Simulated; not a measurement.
# The substitutional impurity Cr_Si in SiO2 (P3_121) at charge +1, part 2 of 2

How does the lattice of SiO2 (P3_121) respond to Cr_Si at charge +1, and which states lie at the filling edge? The model is a cell of 72 host atoms with 1 Si taken out and 1 Cr put in.

Plane-wave PAW DFT, r2SCAN; relaxation and single points of a defect supercell at fixed charge in a uniform background.

So far: Starting point; Geometry, r2SCAN.

**2. Geometry, r2SCAN (continued)**

Level of this step: plane-wave PAW DFT, r2SCAN; relaxation of all atoms of a defect supercell at fixed charge in a uniform background; PAW set soft_1.

Step by step:

| step | energy less that of the first step (eV) | largest force component (eV/Å) |
| --- | --- | --- |
| 1 | 0.0000 | 4.0161 |
| 2 | -2.2993 | 2.5739 |
| 3 | -3.8321 | 0.4387 |
| 4 | -3.8506 | 0.1152 |
| 5 | -3.8583 | 0.0299 |
| 6 | -3.8586 | 0.0153 |

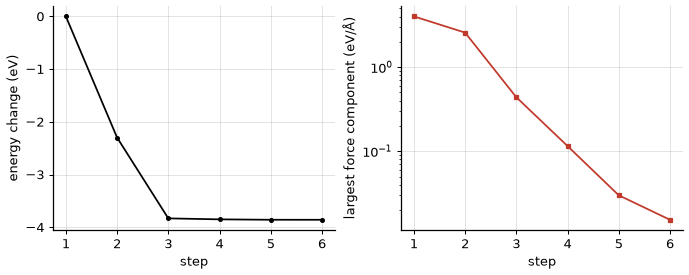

Energy and largest force along the relaxation.

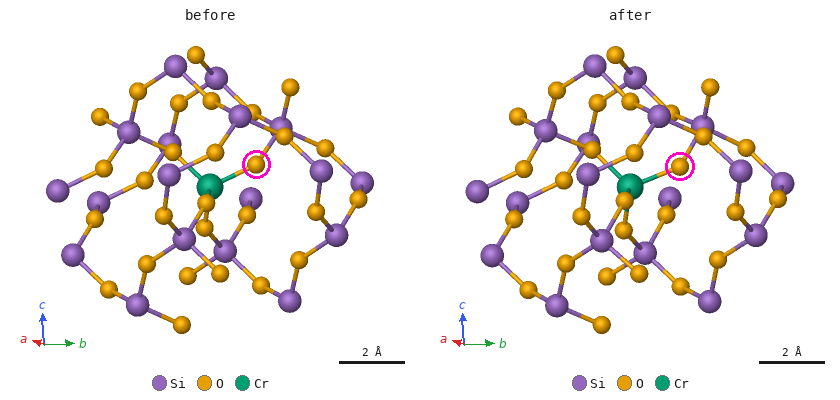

Before and after: the atoms that start within 5 Å of the centre. O14, which moves most, is ringed if it is among them.

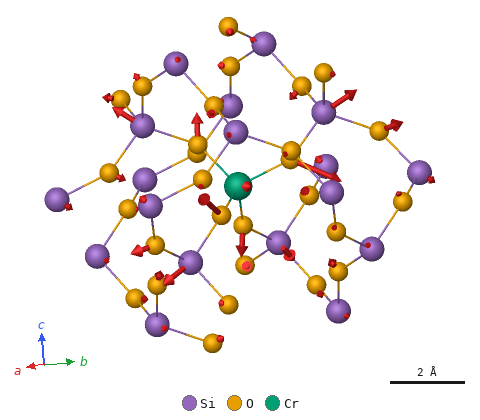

Displacements in the relaxation from the typed sites near the centre, exaggerated, the mean shift taken out; the longest in the cell stands for 0.15 Å.

The atoms that moved most (Å, from the sites as typed, ahead of the random displacement, the mean shift of all atoms taken out):

| atom | dx | dy | dz | length |
| --- | --- | --- | --- | --- |
| O14 | -0.057 | 0.123 | -0.069 | 0.152 |
| O9 | 0.133 | 0.012 | 0.069 | 0.151 |
| Si30 | -0.072 | 0.056 | 0.046 | 0.102 |
| Si38 | 0.084 | -0.035 | -0.045 | 0.102 |
| Si12 | 0.034 | -0.058 | 0.048 | 0.082 |
| Si2 | -0.066 | 0.001 | -0.048 | 0.082 |
| O16 | -0.010 | -0.002 | 0.077 | 0.077 |
| O4 | 0.003 | -0.009 | -0.076 | 0.077 |

The largest force component ends at 0.0153 eV/Å, within the tolerance of 0.02 eV/Å. The energy fell by 3.86 eV, counted from the randomly displaced start.

Neighbours of Cr10 at the end:

| atom | distance (Å) |
| --- | --- |
| O9 | 1.690 |
| O14 | 1.690 |
| O4 | 1.695 |
| O16 | 1.695 |
| Si30 | 3.148 |
| Si38 | 3.149 |
| Si2 | 3.164 |
| Si12 | 3.164 |

**3. Single point**

Defect states can disperse in a cell of this size, so the energy is taken again at a 2×2×2 shifted mesh, on the relaxed structure. This run also reports how far each state near the gap is spread, and the spin density at the nuclei.

The sampling is now a 2×2×2 shifted mesh.

File qp1_M1.point/input.yaml:

```yaml
crystal:
  checkpoint: "../qp1_M1.relax.run"
  host: checkpoint
total_charge: 1
basis:
  ecutwfc: 500
  xc_grid: 2
hamiltonian:
  xc: r2scan
  pseudopotentials: { kind: paw, paw: { folder: soft_1 } }
kpoints:
  mp_grid: { grid: [2, 2, 2], shift: [0.5, 0.5, 0.5] }
magnetization:
  spin_polarized: true
  initial_magnetization: 1
  spin_locking: { lock_magnetization: hard }
scf:
  occupations: { method: fermi_dirac, width: 0.01 }
  max_iter: 80
output:
  forces: true
  eigenvalues: true
  charged_corrections:
    epsilon: [2.49, 2.49, 2.52]
    static_epsilon: [4.64, 4.64, 4.86]
    defect_position: [0.265514, 0.265514, 0.5]
  eigenstates: { localisation: true }
  populations: true
  efg: {}
  band_densities: [{ bands: [v1, v1] }, { bands: [c1, c1] }]
  write_density: true
  write_potential: true
  volumetric_format: npy
  elf: true
checkpoint:
  read: "../qp1_M1.relax.run"
  write: "../qp1_M1.point.run"
  compress: false
  write_wavefunctions: false
  write_every: 100000
```

The run is started by

```sh
dft run input.yaml --threads 4 --pin off --max-ram 15073MiB --backend cpu --events-out ev --progress --plain --runs-dir out
```

Numbers of over 12 decimals in the logs are rounded to 6 here.

The program printed:

```text
[...]
crystal.checkpoint: the structure is that of <dir>, a `relax` run, at its step 6: its result, under r2scan at a charge of 1 e; 72 atoms read, 1 with a starting moment; crystal.structure_sha256 for this input is
[...]
Crystal: 72 atoms, lattice volume = 908.797 Å³
Basis set: ecut = 500 eV, 23025 PW (Γ), exchange–correlation on 144×144×160 points (8 copies of the dense FFT grid, shifted against one another)
Bands: 269, of which v1, the nominal top of the filled ones, is band 197 counted from 1 (196 counted from 0)
Symmetry: 1 space group operations
[...]
k-points: 4 of 8 (time reversal used)
[...]
Stability of the state it starts from, as read at its close in the collinear treatment: not read, because the mixer in use, unlike msr1, does not test its closes by its own steps (another_mixer); its run was given moments
Starting moments: Σ|m| = 1 μB on 1 of 72 sites; this step starts from the density that it was given
[...]
SCF iter   6: F=-45465.991374 eV  HF=-45465.991374 eV  |F-HF|=4.09e-8  |Δ(HF+E_count)|=   9.17e-8  Δρ=2.03e-6 (↑2.03e-6 ↓1.35e-6)  dr2=4.23e-8  dr2_τ=5.14e-10  dr2_m=1.36e-9  M=1.000 μB ∫|m|=1.270 μB  ethr=2.54e-11  ⟨swp⟩=10.4  Hψ=13971  notcnv=0
SCF 1 converged in 6 iterations: F = -45465.991374 eV  dr2 = 4.23e-8
[...]
this state was not tested for a lower state beside it, because the mixer in use, unlike msr1, does not test its closes by its own steps (another_mixer; see scf.mixing.algorithm and scf.lower_state_search)
SCF converged after 6 iterations
Magnetization: 1.0000 μB (197.0000 up, 196.0000 down)
Absolute magnetization: 1.2851 μB (∫|ρ↑−ρ↓|, with the PAW one-centre terms)
[...]
Per-site moments (μB) at R_I (Å): [(2.4048053648496124e-6, 0.665345), (0.000780193, 0.659098), (1.7098989711985975e-5, 0.664022), [... 69 left out ...]
Free energy (F): -45465.991374 eV
[...]
Internal energy: -45465.991374 eV  (E = F + TS)
E sigma→0 (E₀):  -45465.991374 eV
Fermi energy:    3.428937 (↑ 3.428937, ↓ 3.346779) eV
[...]
--- Forces (eV/Å), atoms counted from 1 ---
  atom   1  Si    -0.00023861    -0.00206134    -0.00105838
  atom   2  Si     0.00204951     0.00168315    -0.00062740
  [... 1 atom left out ...]
  atom   4  O     -0.00801990    -0.00200397    -0.01204398
  [... 4 atoms left out ...]
  atom   9  O      0.00377139     0.00097440    -0.00082319
  atom  10  Cr     0.00847439     0.00389368    -0.00117549
  [... 1 atom left out ...]
  atom  12  Si     0.00089758     0.00320404     0.00084099
  [... 1 atom left out ...]
  atom  14  O     -0.00075490    -0.00077868     0.00226621
  [... 1 atom left out ...]
  atom  16  O     -0.00077519    -0.00367684     0.00951011
  [... 13 atoms left out ...]
  atom  30  Si     0.00191488    -0.00357302    -0.00576952
  [... 7 atoms left out ...]
  atom  38  Si    -0.01021033     0.00049422     0.00536437
  [... 6 atoms left out ...]
  atom  45  O     -0.00329714    -0.00001159     0.00014195
  [... 27 atoms left out ...]
  max |Σ_I F_I| component: 2.53e-3 eV/Å
--- PAW observables at the nuclei: V_zz in 10²¹ V/m², potentials from the cell's mean, atoms counted from 1 ---
  [... 2 lines on atoms farther from the defect left out ...]
  atom   2  Si V_zz =    +2.731228   η = 0.1328   by run symmetry: allowed
            electrostatic potential = -1353.860434 V   contact ρ = 12845.398576 e/Å³   contact ρ_s (e/Å³): all electrons +0.049314, valence +0.049065
  [... 2 lines on atoms farther from the defect left out ...]
  atom   4  O  V_zz =    +7.063997   η = 0.6666   by run symmetry: allowed
[...]
atom   9  O  V_zz =    +6.673714   η = 0.6204   by run symmetry: allowed
[...]
atom  10  Cr V_zz =    -9.177453   η = 0.1724   by run symmetry: allowed
[...]
atom  12  Si V_zz =    +2.734173   η = 0.1322   by run symmetry: allowed
[...]
atom  14  O  V_zz =    +6.660755   η = 0.6182   by run symmetry: allowed
[...]
atom  16  O  V_zz =    +7.061776   η = 0.6652   by run symmetry: allowed
[...]
atom  30  Si V_zz =    +3.221577   η = 0.3355   by run symmetry: allowed
[...]
atom  38  Si V_zz =    +3.220883   η = 0.3368   by run symmetry: allowed
[...]
atom  45  O  V_zz =    +8.945965   η = 0.2600   by run symmetry: allowed
[...]
F Makov-Payne    = n/a  (the rows are of the electrons' constant alone; dft place-levels tells what screens the charge)
[...]
--- Band table (eV; the first three rows and the last of 8) ---
[...]
[... further k-points left out ...]
--- Löwdin populations: 72 sites ---
  site symbol       q [e]    m [muB]
     0     Si      2.1926     0.0001
     1     Si      2.2017     0.0046
  [... 1 atom left out ...]
     3      O      6.5865     0.0226
  [... 4 atoms left out ...]
     8      O      6.5632     0.0013
     9     Cr     12.5301     0.9058
  [... 1 atom left out ...]
    11     Si      2.2017     0.0046
  [... 1 atom left out ...]
    13      O      6.5632     0.0011
  [... 1 atom left out ...]
    15      O      6.5865     0.0223
  [... 13 atoms left out ...]
    29     Si      2.2039     0.0064
  [... 7 atoms left out ...]
    37     Si      2.2038     0.0064
  [... 6 atoms left out ...]
    44      O      6.7836     0.0011
  [... 27 atoms left out ...]
  spilling = 0.013066 (of n_electrons = 393.000000)
--- Band densities, each state counted as filled ---
  window                                       electrons  max residual (eV)  cut levels
  bands: [v1, v1]                    1.000000 + 1.000000             1.5e-4           0
  bands: [c1, c1]                    1.000000 + 1.000000             4.7e-4           0
```

Elapsed: 4 min, on 4 threads of Arm Neoverse V2, shared host; peak memory 6.3 GiB; 15 min of CPU time.

Under r2SCAN at a 2×2×2 shifted mesh the largest force component on this structure is 0.01 eV/Å.

States next to the filling edge at the first k-point, on the run's own zero (eigenstates.tsv). The participation number counts the atoms that a state is spread over, of 72; bands count from 0.

| spin | band | energy (eV) | occupation | participation | largest share on | share |
| --- | --- | --- | --- | --- | --- | --- |
| down | 190 | 1.960 | 1.00 | 34.8 | O72 | 0.06 |
| down | 191 | 2.017 | 1.00 | 29.0 | O23 | 0.08 |
| down | 192 | 2.041 | 1.00 | 29.0 | O61 | 0.07 |
| down | 193 | 2.085 | 1.00 | 28.0 | O18 | 0.07 |
| down | 194 | 2.100 | 1.00 | 33.7 | O63 | 0.07 |
| down | 195 | 2.119 | 1.00 | 27.2 | O67 | 0.08 |
| down | 196 | 4.569 | 0.00 | 2.1 | Cr10 | 0.67 |
| down | 197 | 5.579 | 0.00 | 1.8 | Cr10 | 0.73 |
| down | 198 | 5.786 | 0.00 | 2.2 | Cr10 | 0.66 |
| down | 199 | 5.902 | 0.00 | 2.2 | Cr10 | 0.65 |
| down | 200 | 6.112 | 0.00 | 2.3 | Cr10 | 0.64 |
| up | 191 | 2.017 | 1.00 | 28.9 | O23 | 0.08 |
| up | 192 | 2.041 | 1.00 | 28.6 | O61 | 0.07 |
| up | 193 | 2.085 | 1.00 | 28.0 | O18 | 0.07 |
| up | 194 | 2.099 | 1.00 | 33.5 | O63 | 0.07 |
| up | 195 | 2.118 | 1.00 | 27.2 | O67 | 0.08 |
| up | 196 | 3.125 | 1.00 | 2.9 | Cr10 | 0.55 |
| up | 197 | 3.733 | 0.00 | 2.7 | Cr10 | 0.59 |
| up | 198 | 5.119 | 0.00 | 2.5 | Cr10 | 0.61 |
| up | 199 | 5.565 | 0.00 | 2.3 | Cr10 | 0.65 |
| up | 200 | 5.726 | 0.00 | 2.5 | Cr10 | 0.61 |
| up | 201 | 9.558 | 0.00 | 65.9 | O16 | 0.02 |

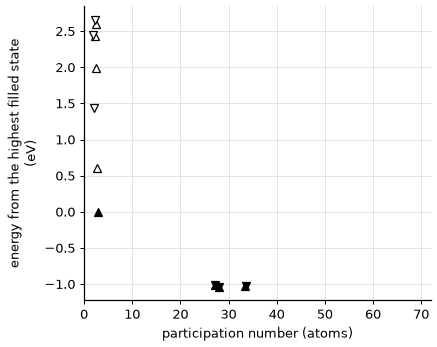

States next to the filling edge at the first k-point: energy against spread. Filled marks are occupied, open marks empty; triangles up and down are the spins.

Under r2SCAN at the first k-point of a 2×2×2 shifted mesh, the highest filled state is spin up, spread over 3 of 72 atoms, and the lowest empty one, 0.61 eV above it, is spin up, spread over 3 of 72 atoms.

Valence electrons by atom (Löwdin), nearest atoms first, with the excess over far atoms of the same element, which can also hold differences between inequivalent host sites (the log counts sites from 0):

| atom | distance from the centre (Å) | electrons | excess |
| --- | --- | --- | --- |
| Cr10 | 0.03 | 12.530 | - |
| O4 | 1.67 | 6.586 | -0.200 |
| O16 | 1.68 | 6.586 | -0.200 |
| O14 | 1.71 | 6.563 | -0.223 |
| O9 | 1.71 | 6.563 | -0.223 |
| Si2 | 3.14 | 2.202 | 0.009 |
| Si12 | 3.16 | 2.202 | 0.009 |
| Si38 | 3.16 | 2.204 | 0.011 |

The largest moments in the atoms' spheres: Cr10 0.78, O4 0.01, O16 0.01, O14 0.00, O9 0.00, O34 0.00 μB.

Contact couplings A = (2/3) μ0 ge μB gN μN ρs / (2S h), for each element's most abundant magnetic isotope:

| atom | isotope | distance from the centre (Å) | contact spin density (e/Å³) | A (MHz) |
| --- | --- | --- | --- | --- |
| Cr10 | 53Cr | 0.03 | -0.683 | 25.6 |
| Si30 | 29Si | 3.16 | 0.110 | -14.4 |
| Si38 | 29Si | 3.16 | 0.110 | -14.4 |
| Si2 | 29Si | 3.14 | 0.0493 | -6.5 |
| Si12 | 29Si | 3.16 | 0.0492 | -6.5 |
| O4 | 17O | 1.67 | 0.0330 | -3.0 |
| O16 | 17O | 1.68 | 0.0326 | -2.9 |
| O9 | 17O | 1.71 | 0.0312 | -2.8 |
| O14 | 17O | 1.71 | 0.0312 | -2.8 |
| O32 | 17O | 3.50 | 0.0172 | -1.5 |

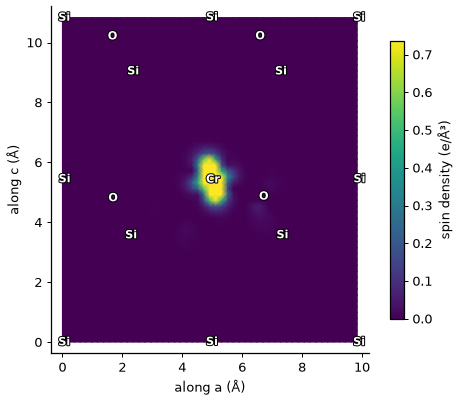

Spin density in the ac plane at fractional y = 0.266, through the centre, with atoms of Si and O and Cr within 0.45 Å of it.

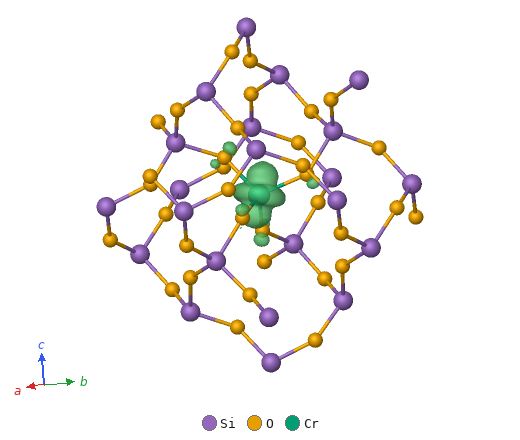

Surface of spin density = 0.071 e/Å³, which holds about 70 % of the integral of its size. Atoms within 5.5 Å of the centre are drawn.

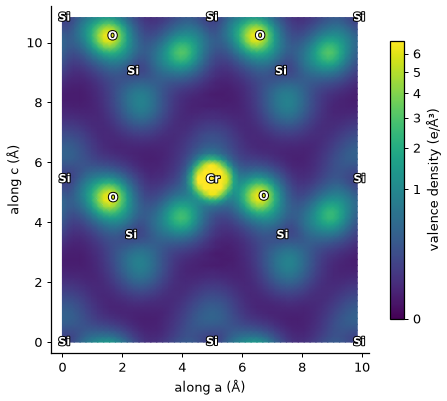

Valence density in the ac plane at fractional y = 0.266, through the centre, with atoms of Si and O and Cr within 0.45 Å of it. It is the smooth field of the valence electrons, not physical close to the nuclei. The colour scale is stretched toward low values.

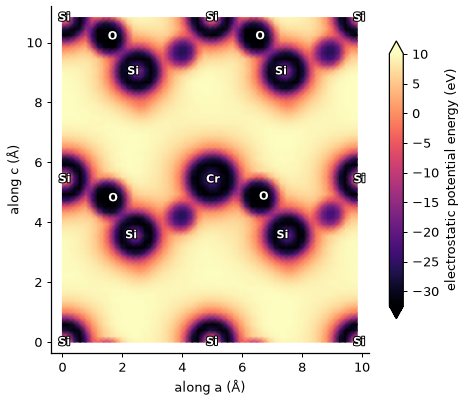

Electrostatic potential energy in the ac plane at fractional y = 0.266, through the centre, with atoms of Si and O and Cr within 0.45 Å of it. With pseudopotentials it is smooth inside the atoms' cores, unlike the true potential.

**4. What came out**

```json
{
  "charge": "+1",
  "total moment": "1.00 μB, locked in the input",
  "energy gained in the first finished relaxation of this state as set up": "3.86 eV, from the randomly displaced start",
  "largest displacement from the ideal sites": "0.15 Å",
  "neighbours of Cr10": "O 1.69, O 1.69, O 1.70, O 1.70, Si 3.15, Si 3.15, Si 3.16, Si 3.16 Å",
  "move of Cr10 off its site": "0.04 Å",
  "highest filled state at the first k-point": "spin up, spread over 3 of 72 atoms",
  "lowest empty state at the first k-point": "0.61 eV above it, spin up, spread over 3 of 72 atoms",
  "largest moment in an atom's sphere": "0.78 μB on Cr10",
  "largest contact hyperfine coupling": "26 MHz (53Cr, Cr10)"
}
```

What this shows: At charge +1 the cell relaxes by 3.86 eV from its start (a figure that depends in part on that start) in its first finished relaxation; after the last one (r2SCAN) atoms stand up to 0.15 Å from the ideal sites; at the first k-point the highest filled state is spread over 3 of 72 atoms and the lowest empty one lies 0.61 eV above it. The energy fell by 3.859 eV from the randomly displaced start; against the sites as typed, O14 ends farthest off, by 0.15 Å, once the mean shift is taken out. Limits: r2SCAN makes the gap too small and tends to spread out bound carriers.

[Logs are printed without paths, hosts, clocks, repeated set-up lines and the standing remarks that a program may print on its own settings, such as how far it seeks lower states.]

[Hosts, paths, dates, database ids (printed as entryN), source tags and the programs' standing remarks are cut or masked in the printed files.]

[A defect's name tells the site on which it was built; relaxed atoms can leave that site.]

[For some hosts the program warned that the k-mesh of the response run may be too coarse for force constants and the static dielectric constant; such warnings are not shown here.]
